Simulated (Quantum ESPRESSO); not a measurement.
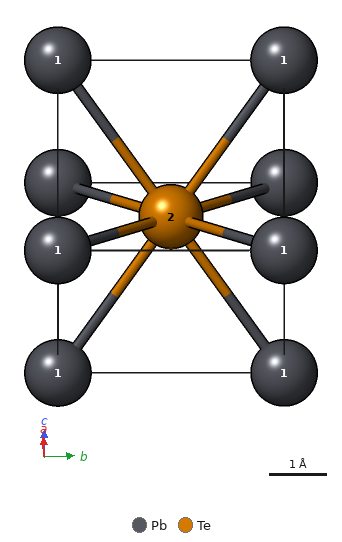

*The structure as given in the input (ball-and-stick view of the cell of the calculation, seen at an oblique angle; atoms are numbered from 1 in the order of the input). An atom can appear more than once, as a periodic image.*

Near neighbours in the periodic cell (some may lie outside the picture): Pb has 8 Te at 3.47 Å; Te has 8 Pb at 3.47 Å.

# Band-structure run of PbTe (part 1 of 2)

PbTe (Pm-3m, 2 atoms in the cell), computed with Kohn-Sham DFT of a periodic cell, PBE, spin-orbit coupling, PseudoDojo 0.4 FR PBE standard, no spin polarisation (Quantum ESPRESSO 7.5).

The structure derives from a Materials Project entry.

What the program printed:
```
This program is part of the open-source Quantum ESPRESSO suite
     for quantum simulation of materials; please cite
         "P. Giannozzi et al., J. Phys.:Condens. Matter 21 395502 (2009);
         "P. Giannozzi et al., J. Phys.:Condens. Matter 29 465901 (2017);
         "P. Giannozzi et al., J. Chem. Phys. 152 154105 (2020);
          URL
     in publications or presentations arising from this work. More details at

     Message from routine setup:
     using ibrav=0 with symmetry is DISCOURAGED, use correct ibrav instead

     G-vector sticks info
     --------------------
     sticks:   dense  smooth     PW     G-vecs:    dense   smooth      PW
     Sum        1457    1457    421                41851    41851    6403

     Using Slab Decomposition

     bravais-lattice index     =            0
     lattice parameter (alat)  =       7.5632  a.u.
     unit-cell volume          =     432.6346 (a.u.)^3
     number of atoms/cell      =            2
     number of atomic types    =            2
     number of electrons       =        30.00
     number of Kohn-Sham states=           44
     kinetic-energy cutoff     =      80.0000  Ry
     charge density cutoff     =     320.0000  Ry
     scf convergence threshold =      4.0E-10
     mixing beta               =       0.5000
     number of iterations used =            8  plain     mixing
     Exchange-correlation= PBE
                           (   1   4   3   4   0   0   0)
     Non magnetic calculation with spin-orbit

     celldm(1)=   7.563226  celldm(2)=   0.000000  celldm(3)=   0.000000
     celldm(4)=   0.000000  celldm(5)=   0.000000  celldm(6)=   0.000000

     crystal axes: (cart. coord. in units of alat)
               a(1) = (   1.000000   0.000000   0.000000 )
               a(2) = (   0.000000   1.000000   0.000000 )
               a(3) = (   0.000000   0.000000   1.000000 )

     reciprocal axes: (cart. coord. in units 2 pi/alat)
               b(1) = (  1.000000  0.000000  0.000000 )
               b(2) = (  0.000000  1.000000  0.000000 )
               b(3) = (  0.000000  0.000000  1.000000 )

     PseudoPot. # 1 for Pb read from file:
     Pb.upf
     Pseudo is Norm-conserving + core correction, Zval = 14.0
     Generated using ONCVPSP code by D. R. Hamann
     Using radial grid of 1782 points, 10 beta functions with:
                l(1) =   0
                l(2) =   0
                l(3) =   1
                l(4) =   1
                l(5) =   1
                l(6) =   1
                l(7) =   2
                l(8) =   2
                l(9) =   2
               l(10) =   2

     PseudoPot. # 2 for Te read from file:
     Te.upf
     Pseudo is Norm-conserving + core correction, Zval = 16.0
     Generated using ONCVPSP code by D. R. Hamann
     Using radial grid of 1324 points, 10 beta functions with:
                l(1) =   0
                l(2) =   0
                l(3) =   1
                l(4) =   1
                l(5) =   1
                l(6) =   1
                l(7) =   2
                l(8) =   2
                l(9) =   2
               l(10) =   2

     atomic species   valence    mass     pseudopotential
     Pb               14.00   207.20000     Pb( 1.00)
     Te               16.00   127.60000     Te( 1.00)

     48 Sym. Ops., with inversion, found

   Cartesian axes

     site n.     atom                  positions (alat units)
         1        Pb     tau(   1) = (   0.0000000   0.0000000   0.0000000  )
         2        Te     tau(   2) = (   0.5000000   0.5000000   0.5000000  )

     number of k points=    20  Fermi-Dirac smearing, width (Ry)=  0.0037
                       cart. coord. in units 2pi/alat
        k(    1) = (   0.0000000   0.0000000   0.0000000), wk =   0.0029155
        k(    2) = (   0.0000000   0.0000000   0.1428571), wk =   0.0174927
        k(    3) = (   0.0000000   0.0000000   0.2857143), wk =   0.0174927
        k(    4) = (   0.0000000   0.0000000   0.4285714), wk =   0.0174927
        k(    5) = (   0.0000000   0.1428571   0.1428571), wk =   0.0349854
        k(    6) = (   0.0000000   0.1428571   0.2857143), wk =   0.0699708
        k(    7) = (   0.0000000   0.1428571   0.4285714), wk =   0.0699708
        k(    8) = (   0.0000000   0.2857143   0.2857143), wk =   0.0349854
        k(    9) = (   0.0000000   0.2857143   0.4285714), wk =   0.0699708
        k(   10) = (   0.0000000   0.4285714   0.4285714), wk =   0.0349854
        k(   11) = (   0.1428571   0.1428571   0.1428571), wk =   0.0233236
        k(   12) = (   0.1428571   0.1428571   0.2857143), wk =   0.0699708
        k(   13) = (   0.1428571   0.1428571   0.4285714), wk =   0.0699708
        k(   14) = (   0.1428571   0.2857143   0.2857143), wk =   0.0699708
        k(   15) = (   0.1428571   0.2857143   0.4285714), wk =   0.1399417
        k(   16) = (   0.1428571   0.4285714   0.4285714), wk =   0.0699708
        k(   17) = (   0.2857143   0.2857143   0.2857143), wk =   0.0233236
        k(   18) = (   0.2857143   0.2857143   0.4285714), wk =   0.0699708
        k(   19) = (   0.2857143   0.4285714   0.4285714), wk =   0.0699708
        k(   20) = (   0.4285714   0.4285714   0.4285714), wk =   0.0233236

     Dense  grid:    41851 G-vectors     FFT dimensions: (  45,  45,  45)

     Initial potential from superposition of free atoms

     starting charge      29.9972, renormalised to      30.0000
     Starting wfcs are   36 randomized atomic wfcs +    8 random wfcs

     Self-consistent Calculation

     iteration #  1     ecut=    80.00 Ry     beta= 0.50
     Davidson diagonalization with overlap
     ethr =  1.00E-02,  avg # of iterations =  3.7

     Threshold (ethr) on eigenvalues was too large:
     Diagonalizing with lowered threshold

     Davidson diagonalization with overlap
     ethr =  1.56E-04,  avg # of iterations =  3.3

     total energy              =    -350.09831762 Ry
     estimated scf accuracy    <       0.04578872 Ry

     iteration #  2     ecut=    80.00 Ry     beta= 0.50
     Davidson diagonalization with overlap
     ethr =  1.53E-04,  avg # of iterations =  2.0

     total energy              =    -350.11051495 Ry
     estimated scf accuracy    <       0.02217546 Ry

     iteration #  3     ecut=    80.00 Ry     beta= 0.50
     Davidson diagonalization with overlap
     ethr =  7.39E-05,  avg # of iterations =  2.4

     total energy              =    -350.11450935 Ry
     estimated scf accuracy    <       0.00030902 Ry

     iteration #  4     ecut=    80.00 Ry     beta= 0.50
     Davidson diagonalization with overlap
     ethr =  1.03E-06,  avg # of iterations =  6.7

     total energy              =    -350.11454895 Ry
     estimated scf accuracy    <       0.00002422 Ry

     iteration #  5     ecut=    80.00 Ry     beta= 0.50
     Davidson diagonalization with overlap
     ethr =  8.07E-08,  avg # of iterations =  2.0

     total energy              =    -350.11455465 Ry
     estimated scf accuracy    <       0.00000186 Ry

     iteration #  6     ecut=    80.00 Ry     beta= 0.50
     Davidson diagonalization with overlap
     ethr =  6.21E-09,  avg # of iterations =  2.0

     total energy              =    -350.11455498 Ry
     estimated scf accuracy    <       0.00000006 Ry

     iteration #  7     ecut=    80.00 Ry     beta= 0.50
     Davidson diagonalization with overlap
     ethr =  1.84E-10,  avg # of iterations =  2.1

     total energy              =    -350.11455499 Ry
     estimated scf accuracy    <       0.00000004 Ry

     iteration #  8     ecut=    80.00 Ry     beta= 0.50
     Davidson diagonalization with overlap
     ethr =  1.29E-10,  avg # of iterations =  1.9

     End of self-consistent calculation

          k = 0.0000 0.0000 0.0000 (  5185 PWs)   bands (ev):

   -27.3476 -27.3476 -27.3476 -27.3476 -25.8829 -25.8829 -25.8829 -25.8829
   -25.8811 -25.8811  -8.4006  -8.4006  -8.4006  -8.4006  -5.8484  -5.8484
    -5.8484  -5.8484  -5.7908  -5.7908  -2.2119  -2.2119   3.2758   3.2758
     7.6185   7.6185   8.6871   8.6871   8.6871   8.6871  13.4307  13.4307
    14.0112  14.0112  14.0112  14.0112  15.9774  15.9774  15.9774  15.9774
    19.9775  19.9775  21.1430  21.1430

          k = 0.0000 0.0000 0.1429 (  5225 PWs)   bands (ev):

   -27.3477 -27.3477 -27.3475 -27.3475 -25.8829 -25.8829 -25.8825 -25.8825
   -25.8813 -25.8813  -8.4010  -8.4010  -8.3984  -8.3984  -5.8486  -5.8486
    -5.8418  -5.8418  -5.7946  -5.7946  -2.0541  -2.0541   2.9404   2.9404
     7.7071   7.7071   8.6556   8.6556   8.8655   8.8655  12.8439  12.8439
    14.1606  14.1606  14.5685  14.5685  15.3993  15.3993  15.4456  15.4456
    20.2170  20.2171  20.4743  20.4743

          k = 0.0000 0.0000 0.2857 (  5206 PWs)   bands (ev):

   -27.3477 -27.3477 -27.3471 -27.3471 -25.8830 -25.8830 -25.8816 -25.8816
   -25.8815 -25.8815  -8.4020  -8.4020  -8.3935  -8.3935  -5.8498  -5.8498
    -5.8269  -5.8269  -5.8025  -5.8025  -1.6107  -1.6107   2.0846   2.0846
     8.0234   8.0234   8.9446   8.9446   9.3547   9.3547  11.5109  11.5109
    13.2703  13.2703  14.1508  14.1508  14.5962  14.5962  17.6088  17.6088
    18.4327  18.4327  20.5355  20.5355

          k = 0.0000 0.0000 0.4286 (  5210 PWs)   bands (ev):

   -27.3477 -27.3477 -27.3468 -27.3468 -25.8830 -25.8830 -25.8817 -25.8817
   -25.8809 -25.8809  -8.4028  -8.4028  -8.3899  -8.3899  -5.8516  -5.8516
    -5.8148  -5.8148  -5.8079  -5.8079  -1.0603  -1.0603   1.2085   1.2085
     8.6691   8.6691   9.5064   9.5064   9.9242   9.9242  10.1489  10.1489
    12.0956  12.0956  13.0798  13.0798  15.2015  15.2015  17.1410  17.1410
    20.6174  20.6174  21.3350  21.3350

          k = 0.0000 0.1429 0.1429 (  5225 PWs)   bands (ev):

   -27.3476 -27.3476 -27.3474 -27.3474 -25.8827 -25.8827 -25.8823 -25.8823
   -25.8814 -25.8814  -8.4001  -8.4001  -8.3976  -8.3976  -5.8454  -5.8454
    -5.8388  -5.8388  -5.7987  -5.7987  -1.8983  -1.8983   2.7354   2.7354
     7.3635   7.3635   8.6641   8.6641   9.3012   9.3012  12.1754  12.1754
    14.1503  14.1503  14.8827  14.8827  14.9779  14.9779  15.9966  15.9966
    19.0771  19.0771  19.6127  19.6127

          k = 0.0000 0.1429 0.2857 (  5240 PWs)   bands (ev):

   -27.3476 -27.3476 -27.3470 -27.3470 -25.8827 -25.8827 -25.8817 -25.8817
   -25.8815 -25.8815  -8.4006  -8.4006  -8.3935  -8.3935  -5.8454  -5.8454
    -5.8259  -5.8259  -5.8066  -5.8066  -1.4639  -1.4639   2.0983   2.0983
     7.1788   7.1788   9.0615   9.0615   9.6436   9.6436  11.0197  11.0197
    13.2400  13.2400  14.3567  14.3567  15.4185  15.4185  17.8407  17.8407
    18.5544  18.5544  19.3366  19.3366

          k = 0.0000 0.1429 0.4286 (  5228 PWs)   bands (ev):

   -27.3476 -27.3476 -27.3467 -27.3467 -25.8828 -25.8828 -25.8818 -25.8818
   -25.8808 -25.8808  -8.4013  -8.4013  -8.3901  -8.3901  -5.8476  -5.8476
    -5.8173  -5.8173  -5.8089  -5.8089  -0.9362  -0.9362   1.3466   1.3466
     7.6727   7.6727   8.6979   8.6979   9.7215   9.7215  11.0645  11.0645
    12.4105  12.4105  13.2985  13.2985  15.9223  15.9223  17.9950  17.9950
    19.7813  19.7813  20.0459  20.0459

          k = 0.0000 0.2857 0.2857 (  5229 PWs)   bands (ev):

   -27.3475 -27.3475 -27.3468 -27.3468 -25.8823 -25.8823 -25.8820 -25.8820
   -25.8810 -25.8810  -8.3987  -8.3987  -8.3922  -8.3922  -5.8384  -5.8384
    -5.8290  -5.8290  -5.8074  -5.8074  -1.0664  -1.0664   2.0094   2.0094
     6.2903   6.2903   8.5309   8.5309   9.5073   9.5073  11.2882  11.2882
    13.0809  13.0809  14.4479  14.4479  16.6404  16.6404  17.8540  17.8540
    18.3792  18.3792  18.8576  18.8576

          k = 0.0000 0.2857 0.4286 (  5239 PWs)   bands (ev):

   -27.3474 -27.3474 -27.3466 -27.3466 -25.8823 -25.8823 -25.8821 -25.8821
   -25.8804 -25.8804  -8.3986  -8.3986  -8.3900  -8.3900  -5.8410  -5.8410
    -5.8305  -5.8305  -5.8003  -5.8003  -0.6206  -0.6206   1.7085   1.7085
     6.2986   6.2986   7.2137   7.2137   9.8695   9.8695  11.8665  11.8665
    12.9687  12.9687  13.8006  13.8006  16.8496  16.8496  18.1637  18.1637
    18.4131  18.4131  19.3941  19.3941

          k = 0.0000 0.4286 0.4286 (  5232 PWs)   bands (ev):

   -27.3474 -27.3474 -27.3464 -27.3464 -25.8824 -25.8824 -25.8820 -25.8820
   -25.8799 -25.8799  -8.3974  -8.3974  -8.3893  -8.3893  -5.8457  -5.8457
    -5.8325  -5.8325  -5.7913  -5.7913  -0.3134  -0.3134   2.0728   2.0728
     5.5883   5.5883   5.9875   5.9875  10.0325  10.0325  12.3763  12.3763
    13.6087  13.6087  14.1549  14.1549  16.2865  16.2865  17.2971  17.2971
    17.7711  17.7711  18.1575  18.1575
```

The PBE band structure with spin-orbit coupling behind this (2 atoms in its input) needed 7.8 min on one thread of Arm Neoverse V2. The host was shared with other jobs, which can slow a run.
